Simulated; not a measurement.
**CH₂B (quartet): correlated methods under varied settings at distance B1–H3 = 1.329 Å**

Aim: run CH₂B (quartet) at one geometry under a spread of methods, basis sets, frozen cores, active spaces and options, and see what each costs and gives.

Method: the settings change from run to run; program: unnamed code, Gaussian basis.

## Step 1: The system

The geometry derives from a PBE0/def2-TZVP stationary point (not a proven minimum). One bond is set to the value named and the two fragments are kept rigid.

4 atoms, charge 0, spin multiplicity 4.

Atoms are counted from 1 here; the program's logs count them from 0.

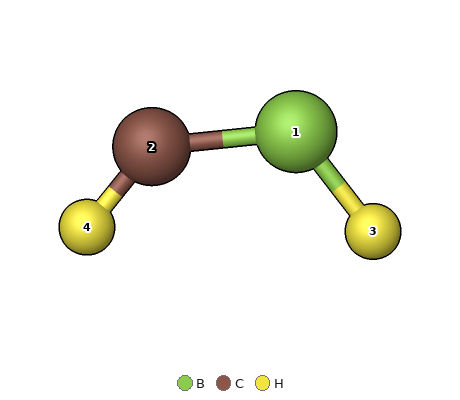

The geometry (boron green, carbon brown, hydrogen yellow); atoms are numbered from 1 in the order of the file.

As a file:

```xyz
4
charge 0, multiplicity 4
B     0.0000   -0.1091    0.7996
C     0.0000   -0.0488   -0.7261
H     0.0000    0.9949    1.5395
H     0.0000    0.7564   -1.4641
```

## Step 2: CCSD on ROHF/STO-3G

Input file in.yaml:

```yaml
crystal:
  periodic: [false, false, false]
  atoms:
    - {symbol: B, position_ang: [0.000000, -0.109063, 0.799592]}
    - {symbol: C, position_ang: [0.000000, -0.048805, -0.726058]}
    - {symbol: H, position_ang: [0.000000, 0.994903, 1.539525]}
    - {symbol: H, position_ang: [0.000000, 0.756445, -1.464052]}
basis:
  gaussian: {orbitals: STO-3G}
magnetization: {spin_polarized: false, initial_magnetization: 3}
correlation: {method: ccsd, electrons: all}
```

Started as:

```bash
> dft run in.yaml --threads 1 --pin off --events-out ev --progress --plain --max-ram 2393MiB
```

What it wrote:

```text
Functional definition: HF
  name "HF"
  cite "Fock, Z. Phys. 61, 126 (1930) doi:10.1007/BF01340294"
  parent pbe
  exchange = exact_x
  correlation = 0
155 factors; integrals over basis functions are off by at most 6.1e-5 eV
mean field evaluation 1: about -1705.0748 eV, gradient 1.0e1 eV
mean field evaluation 2: about -1705.1057 eV, gradient 1.0e1 eV
mean field evaluation 4: about -1706.7798 eV, gradient 8.5e-1 eV
mean field evaluation 8: about -1706.7924 eV, gradient 2.5e-4 eV
mean field evaluation 16: about -1706.7749 eV, gradient 1.1e-1 eV
mean field -1706.79242317 eV, -62.7234646460 hartree, gradient 2.6e-6 eV, S^2 3.750000; 0 other end points of the search recorded, 0 dependent functions left out
mean field evaluation 32: about -1706.5017 eV, gradient 4.3e0 eV
reference -1706.79242317 eV, -62.7234646460 hartree; 8, 5 occupied and 4, 7 virtual orbitals, 155 factors
second order -1.32287383 eV of doubles, -0.04231938 eV of singles
cycle   1  -1.77520348 eV  change   -4.1e-1 eV  update   5.7e-2
cycle   2  -2.03734676 eV  change   -2.6e-1 eV  update   2.7e-2
cycle   3  -2.05237240 eV  change   -1.5e-2 eV  update   8.2e-3
cycle   4  -2.05745111 eV  change   -5.1e-3 eV  update   2.9e-3
cycle   5  -2.05700572 eV  change    4.5e-4 eV  update   1.2e-3
cycle   6  -2.05661792 eV  change    3.9e-4 eV  update   4.6e-4
cycle   7  -2.05698674 eV  change   -3.7e-4 eV  update   1.6e-4
cycle   8  -2.05689690 eV  change    9.0e-5 eV  update   4.8e-5
cycle   9  -2.05689384 eV  change    3.1e-6 eV  update   1.5e-5
Total energy: -1708.84931700 eV, -62.7990541002 hartree
```

Wall time 0.15 s (1 thread of Arm Neoverse V2, shared host).

From the report: correlation -2.0569 eV; T1 0.016; largest double amplitude 0.05.

## Step 3: HF/STO-3G

Edit in.yaml of step 2 so:

```diff
@@ -9,3 +9,5 @@
   gaussian: {orbitals: STO-3G}
-magnetization: {spin_polarized: false, initial_magnetization: 3}
-correlation: {method: ccsd, electrons: all}
+magnetization: {spin_polarized: true, initial_magnetization: 3}
+hamiltonian: {xc: hf}
+accuracy: high
+output: {orbitals: {seedname: orbitals}}
```

The command is unchanged.

What it wrote:

```text
Functional definition: HF
  name "HF"
  cite "Fock, Z. Phys. 61, 126 (1930) doi:10.1007/BF01340294"
  parent pbe
  exchange = exact_x
  correlation = 0
188 factors; integrals over basis functions are off by at most 5.7e-9 eV
mean field evaluation 1: about -1705.1516 eV, gradient 9.6e0 eV
mean field evaluation 2: about -1705.1842 eV, gradient 9.6e0 eV
mean field evaluation 4: about -1706.8442 eV, gradient 1.1e0 eV
mean field evaluation 8: about -1706.8782 eV, gradient 1.0e-2 eV
mean field -1706.87819927 eV, -62.7266168595 hartree, gradient 1.4e-8 eV, S^2 3.759339; 0 other end points of the search recorded, 0 dependent functions left out
reference -1706.87819927 eV, -62.7266168595 hartree; 8, 5 occupied and 4, 7 virtual orbitals, 188 factors
Total energy: -1706.87819927 eV, -62.7266168595 hartree
```

It took 0.06 s on 1 thread of Arm Neoverse V2, shared host.

From the report: ⟨S²⟩ of the determinant 3.759 (pure quartet: 3.75).

## Step 4: CCSD on ROHF/cc-pVDZ

Edit in.yaml of step 3 so:

```diff
@@ -8,6 +8,4 @@
 basis:
-  gaussian: {orbitals: STO-3G}
-magnetization: {spin_polarized: true, initial_magnetization: 3}
-hamiltonian: {xc: hf}
-accuracy: high
-output: {orbitals: {seedname: orbitals}}
+  gaussian: {orbitals: cc-pVDZ, fitting: {mean_field: def2-universal-jkfit}}
+magnetization: {spin_polarized: false, initial_magnetization: 3}
+correlation: {method: ccsd, electrons: outside_noble_gas, diis_vectors: 2}
```

Launched as before.

What it wrote, shortened:

```text
Functional definition: HF
  name "HF"
  cite "Fock, Z. Phys. 61, 126 (1930) doi:10.1007/BF01340294"
  parent pbe
[...]
186 factors; integrals over basis functions are off by at most 3.6e-1 eV
[...]
mean field -1729.19104234 eV, -63.5465987181 hartree, gradient 1.8e-6 eV, S^2 3.750000; 1 other end points of the search recorded, 0 dependent functions left out
determinant -1729.19104234 eV, -63.5465987181 hartree, with singles and doubles -1734.04642947 eV, -63.7250309042 hartree
determinant -1726.15826462 eV, -63.4351461928 hartree, with singles and doubles -1731.39412300 eV, -63.6275604393 hartree
2 core orbitals not correlated: weight in the atoms' cores, before any rotation towards them, 1.000 or more for the frozen orbitals, at most 0.000 for the correlated occupied ones
reference -1729.19104234 eV, -63.5465987181 hartree; 6, 3 occupied and 30, 33 virtual orbitals, 186 factors
second order -3.91345162 eV of doubles, -0.07628620 eV of singles
cycle   1  -4.85544383 eV  change   -5.7e-5 eV  update   7.9e-4
[...]
cycle   7  -4.85578784 eV  change   -1.1e-5 eV  update   5.7e-6
Total energy: -1734.04683018 eV, -63.7250456299 hartree
```

It took 0.51 s on 1 thread of Arm Neoverse V2, shared host.

From the report: correlation -4.8558 eV; T1 0.021; largest double amplitude 0.03.

## Step 5: MP2 on UHF/STO-3G

Input file in.yaml:

```yaml
crystal:
  periodic: [false, false, false]
  atoms:
    - {symbol: B, position_ang: [0.000000, -0.109063, 0.799592]}
    - {symbol: C, position_ang: [0.000000, -0.048805, -0.726058]}
    - {symbol: H, position_ang: [0.000000, 0.994903, 1.539525]}
    - {symbol: H, position_ang: [0.000000, 0.756445, -1.464052]}
basis:
  gaussian: {orbitals: STO-3G, fitting: {mean_field: def2-universal-jkfit}}
magnetization: {spin_polarized: true, initial_magnetization: 3}
correlation: {method: mp2, electrons: outside_noble_gas}
scf: {lower_state_search: full}
output: {forces: true}
```

Launched as before.

What it wrote, shortened:

```text
Functional definition: HF
  name "HF"
  cite "Fock, Z. Phys. 61, 126 (1930) doi:10.1007/BF01340294"
  parent pbe
[...]
186 factors; integrals over basis functions are off by at most 5.0e-3 eV
[...]
mean field -1706.88485201 eV, -62.7268613432 hartree, gradient 1.2e-6 eV, S^2 3.759337; 4 other end points of the search recorded, 0 dependent functions left out
2 core orbitals not correlated: weight in the atoms' cores, before any rotation towards them, 1.000 or more for the frozen orbitals, at most 0.000 for the correlated occupied ones
reference -1706.88485201 eV, -62.7268613432 hartree; 6, 3 occupied and 4, 7 virtual orbitals, 186 factors
second order -1.28212405 eV of doubles, -0.00000000 eV of singles
[...]
Total energy: -1708.16697606 eV, -62.7739785329 hartree
Atom 0 at     0.000000    -0.109063     0.799592 Å, force    -0.000000     2.786100     2.369600 eV/Å
Atom 1 at     0.000000    -0.048805    -0.726058 Å, force    -0.000000    -0.704635    -0.146381 eV/Å
Atom 2 at     0.000000     0.994903     1.539525 Å, force     0.000000    -2.728324    -1.991856 eV/Å
Atom 3 at     0.000000     0.756445    -1.464052 Å, force     0.000000     0.646858    -0.231362 eV/Å
Dipole moment:     0.000000     0.006639    -0.135096 e Å
```

It took 0.09 s on 1 thread of Arm Neoverse V2, shared host.

From the report: ⟨S²⟩ of the determinant 3.759 (pure quartet: 3.75).

## Step 6: BCCD on ROHF/def2-SVPD

Input file in.yaml:

```yaml
crystal:
  periodic: [false, false, false]
  atoms:
    - {symbol: B, position_ang: [0.000000, -0.109063, 0.799592]}
    - {symbol: C, position_ang: [0.000000, -0.048805, -0.726058]}
    - {symbol: H, position_ang: [0.000000, 0.994903, 1.539525]}
    - {symbol: H, position_ang: [0.000000, 0.756445, -1.464052]}
basis:
  gaussian: {orbitals: def2-SVPD}
magnetization: {spin_polarized: false, initial_magnetization: 3}
correlation: {method: bccd, electrons: outside_noble_gas, diis_vectors: 2}
```

Launched as before.

What it wrote, shortened:

```text
Functional definition: HF
  name "HF"
  cite "Fock, Z. Phys. 61, 126 (1930) doi:10.1007/BF01340294"
  parent pbe
[...]
560 factors; integrals over basis functions are off by at most 1.2e-3 eV
[...]
mean field -1727.72633381 eV, -63.4927716726 hartree, gradient 2.3e-6 eV, S^2 3.750000; 1 other end points of the search recorded, 0 dependent functions left out
determinant -1727.72633381 eV, -63.4927716726 hartree, with singles and doubles -1732.72721697 eV, -63.6765507388 hartree
determinant -1724.79943796 eV, -63.3852102339 hartree, with singles and doubles -1730.20140260 eV, -63.5837287729 hartree
2 core orbitals not correlated: weight in the atoms' cores, before any rotation towards them, 1.000 or more for the frozen orbitals, at most 0.000 for the correlated occupied ones
reference -1727.72633381 eV, -63.4927716726 hartree; 6, 3 occupied and 48, 51 virtual orbitals, 560 factors
second order -4.08493377 eV of doubles, -0.07716023 eV of singles
cycle   1  -4.98960255 eV  change   -2.1e-1 eV  update   2.1e-2
[...]
cycle  12  -5.00274314 eV  change    1.7e-6 eV  update   7.3e-6
Total energy: -1732.72907695 eV, -63.6766190920 hartree
```

Run time: 1.7 s. Hardware: 1 thread of Arm Neoverse V2, shared host.

From the report: correlation -5.0027 eV; largest double amplitude 0.02.

## Step 7: BCCD on UHF/def2-mTZVP

Edit in.yaml of step 6 so:

```diff
@@ -8,4 +8,5 @@
 basis:
-  gaussian: {orbitals: def2-SVPD}
-magnetization: {spin_polarized: false, initial_magnetization: 3}
-correlation: {method: bccd, electrons: outside_noble_gas, diis_vectors: 2}
+  gaussian: {orbitals: def2-mTZVP}
+magnetization: {spin_polarized: true, initial_magnetization: 3}
+correlation: {method: bccd, electrons: valence}
+output: {forces: true}
```

Same command.

What it wrote, shortened:

```text
Functional definition: HF
  name "HF"
  cite "Fock, Z. Phys. 61, 126 (1930) doi:10.1007/BF01340294"
  parent pbe
[...]
424 factors; integrals over basis functions are off by at most 1.1e-3 eV
[...]
mean field -1729.53912104 eV, -63.5593903743 hartree, gradient 1.9e-6 eV, S^2 3.760532; 1 other end points of the search recorded, 0 dependent functions left out
determinant -1729.53912104 eV, -63.5593903743 hartree, with singles and doubles -1733.98392743 eV, -63.7227339964 hartree
determinant -1726.83031709 eV, -63.4598436655 hartree, with singles and doubles -1731.42207917 eV, -63.6285878093 hartree
2 core orbitals not correlated: weight in the atoms' cores, before any rotation towards them, 1.000 or more for the frozen orbitals, at most 0.000 for the correlated occupied ones
reference -1729.53912104 eV, -63.5593903743 hartree; 6, 3 occupied and 36, 39 virtual orbitals, 424 factors
second order -3.68721600 eV of doubles, -0.00000000 eV of singles
cycle   1  -4.43938800 eV  change   -1.7e-1 eV  update   2.0e-2
[...]
cycle  12  -4.45536371 eV  change   -3.4e-7 eV  update   7.9e-7
[...]
Total energy: -1733.99448475 eV, -63.7231219707 hartree
Atom 0 at     0.000000    -0.109063     0.799592 Å, force     0.000000     1.683085     1.198821 eV/Å
Atom 1 at     0.000000    -0.048805    -0.726058 Å, force     0.000000     0.069478    -0.053740 eV/Å
Atom 2 at     0.000000     0.994903     1.539525 Å, force     0.000000    -1.711846    -1.200058 eV/Å
Atom 3 at     0.000000     0.756445    -1.464052 Å, force     0.000000    -0.040718     0.054977 eV/Å
Dipole moment:    -0.000000     0.196806    -0.210462 e Å
```

Wall time 2.6 s (1 thread of Arm Neoverse V2, shared host).

From the report: ⟨S²⟩ of the determinant 3.761 (pure quartet: 3.75); correlation -4.4554 eV; largest double amplitude 0.02.

## Step 8: BCCD on UHF/cc-pVDZ

Edit in.yaml of step 7 so:

```diff
@@ -8,5 +8,5 @@
 basis:
-  gaussian: {orbitals: def2-mTZVP}
+  gaussian: {orbitals: cc-pVDZ, fitting: {mean_field: def2-universal-jkfit}}
 magnetization: {spin_polarized: true, initial_magnetization: 3}
-correlation: {method: bccd, electrons: valence}
+correlation: {method: bccd, electrons: all}
 output: {forces: true}
```

The command is unchanged.

What it wrote, shortened:

```text
Functional definition: HF
  name "HF"
  cite "Fock, Z. Phys. 61, 126 (1930) doi:10.1007/BF01340294"
  parent pbe
[...]
186 factors; integrals over basis functions are off by at most 3.6e-1 eV
[...]
mean field -1729.31557383 eV, -63.5511751660 hartree, gradient 1.5e-6 eV, S^2 3.760583; 1 other end points of the search recorded, 0 dependent functions left out
determinant -1729.31557383 eV, -63.5511751660 hartree, with singles and doubles -1734.13736351 eV, -63.7283726684 hartree
determinant -1726.56982980 eV, -63.4502709342 hartree, with singles and doubles -1731.48729469 eV, -63.6309844355 hartree
reference -1729.31557383 eV, -63.5511751660 hartree; 8, 5 occupied and 30, 33 virtual orbitals, 186 factors
second order -3.95096830 eV of doubles, -0.00000000 eV of singles
cycle   1  -4.81754293 eV  change    4.2e-3 eV  update   4.4e-3
[...]
cycle  10  -4.81638350 eV  change    7.3e-7 eV  update   1.2e-6
[...]
Total energy: -1734.13195733 eV, -63.7281739951 hartree
Atom 0 at     0.000000    -0.109063     0.799592 Å, force    -0.000000     1.508634     1.725550 eV/Å
Atom 1 at     0.000000    -0.048805    -0.726058 Å, force    -0.000000    -0.275559    -0.375145 eV/Å
Atom 2 at     0.000000     0.994903     1.539525 Å, force    -0.000000    -1.552090    -1.085224 eV/Å
Atom 3 at     0.000000     0.756445    -1.464052 Å, force     0.000000     0.319015    -0.265181 eV/Å
Dipole moment:    -0.000000     0.161145    -0.230361 e Å
```

It took 2 s on 1 thread of Arm Neoverse V2, shared host.

From the report: ⟨S²⟩ of the determinant 3.761 (pure quartet: 3.75); correlation -4.8164 eV; largest double amplitude 0.03.

## Step 9: HF/cc-pVDZ

Edit in.yaml of step 8 so:

```diff
@@ -10,3 +10,3 @@
 magnetization: {spin_polarized: true, initial_magnetization: 3}
-correlation: {method: bccd, electrons: all}
-output: {forces: true}
+hamiltonian: {xc: hf}
+output: {orbitals: {seedname: orbitals}}
```

Launched as before.

What it wrote:

```text
Functional definition: HF
  name "HF"
  cite "Fock, Z. Phys. 61, 126 (1930) doi:10.1007/BF01340294"
  parent pbe
  exchange = exact_x
  correlation = 0
186 factors; integrals over basis functions are off by at most 3.6e-1 eV
mean field evaluation 1: about -1727.7632 eV, gradient 1.0e1 eV
mean field evaluation 2: about -1728.9872 eV, gradient 4.1e0 eV
mean field evaluation 4: about -1729.3037 eV, gradient 6.4e-1 eV
mean field evaluation 8: about -1729.3156 eV, gradient 1.8e-5 eV
mean field -1729.31557383 eV, -63.5511751660 hartree, gradient 1.8e-5 eV, S^2 3.760583; 0 other end points of the search recorded, 0 dependent functions left out
reference -1729.31557383 eV, -63.5511751660 hartree; 8, 5 occupied and 30, 33 virtual orbitals, 186 factors
Total energy: -1729.31557383 eV, -63.5511751660 hartree
```

Wall time 0.09 s (1 thread of Arm Neoverse V2, shared host).

From the report: ⟨S²⟩ of the determinant 3.761 (pure quartet: 3.75).

## Step 10: CISDTQ/STO-3G

Input file in.yaml:

```yaml
crystal:
  periodic: [false, false, false]
  atoms:
    - {symbol: B, position_ang: [0.000000, -0.109063, 0.799592]}
    - {symbol: C, position_ang: [0.000000, -0.048805, -0.726058]}
    - {symbol: H, position_ang: [0.000000, 0.994903, 1.539525]}
    - {symbol: H, position_ang: [0.000000, 0.756445, -1.464052]}
basis:
  gaussian: {orbitals: STO-3G}
magnetization: {spin_polarized: false, initial_magnetization: 3}
correlation: {active_space: {ras: {orbitals: [5, 3, 4], electrons: 13, max_holes: 4, max_particles: 4}, fixed_orbitals: true}}
```

Launched as before.

What it wrote:

```text
Functional definition: HF
  name "HF"
  cite "Fock, Z. Phys. 61, 126 (1930) doi:10.1007/BF01340294"
  parent pbe
  exchange = exact_x
  correlation = 0
155 factors; integrals over basis functions are off by at most 6.1e-5 eV
mean field evaluation 1: about -1705.0748 eV, gradient 1.0e1 eV
mean field evaluation 2: about -1705.1057 eV, gradient 1.0e1 eV
mean field evaluation 4: about -1706.7798 eV, gradient 8.5e-1 eV
mean field evaluation 8: about -1706.7924 eV, gradient 2.5e-4 eV
mean field -1706.79242317 eV, -62.7234646460 hartree, gradient 2.6e-6 eV, S^2 3.750000; 0 other end points of the search recorded, 0 dependent functions left out
reference -1706.79242317 eV, -62.7234646460 hartree; 8, 5 occupied and 4, 7 virtual orbitals, 155 factors
state -1708.88624441 eV, -62.8004111574 hartree
Total energy: -1708.88624441 eV, -62.8004111574 hartree
```

It took 1.3 s on 1 thread of Arm Neoverse V2, shared host.

From the report: 71,710 determinants.

## Step 11: All runs side by side

Where basis and cores are those of an earlier UCCSDT(Q)/cc-pVDZ run (-1734.1974 eV), and the state is the same kind, the miss against it is given.

```
                 level         correlated  functions  energy (eV)  from UCCSDT(Q) (meV)    time
   CCSD on ROHF/STO-3G                all         12   -1708.8493                        0.15 s
             HF/STO-3G                            12   -1706.8782                        0.06 s
  CCSD on ROHF/cc-pVDZ  outside noble gas         38   -1734.0468                 150.5  0.51 s
     MP2 on UHF/STO-3G  outside noble gas         12   -1708.1670                        0.09 s
BCCD on ROHF/def2-SVPD  outside noble gas         56   -1732.7291                         1.7 s
BCCD on UHF/def2-mTZVP            valence         44   -1733.9945                         2.6 s
   BCCD on UHF/cc-pVDZ                all         38   -1734.1320                           2 s
            HF/cc-pVDZ                            38   -1729.3156                4881.8  0.09 s
         CISDTQ/STO-3G                all         12   -1708.8862                         1.3 s
```

## Step 12: Outcome

```
quantity                          value
    runs                              9
quickest              HF/STO-3G, 0.06 s
 slowest  BCCD on UHF/def2-mTZVP, 2.6 s
```

Total energies in different bases, with other cores or another treatment of relativity can't be set against each other. BCCD on UHF/def2-mTZVP took 43 times as long as HF/STO-3G; the jobs differ in more than the method. Hartree-Fock, CASSCF and CASCI lack dynamic correlation by design, so their misses are mostly that.
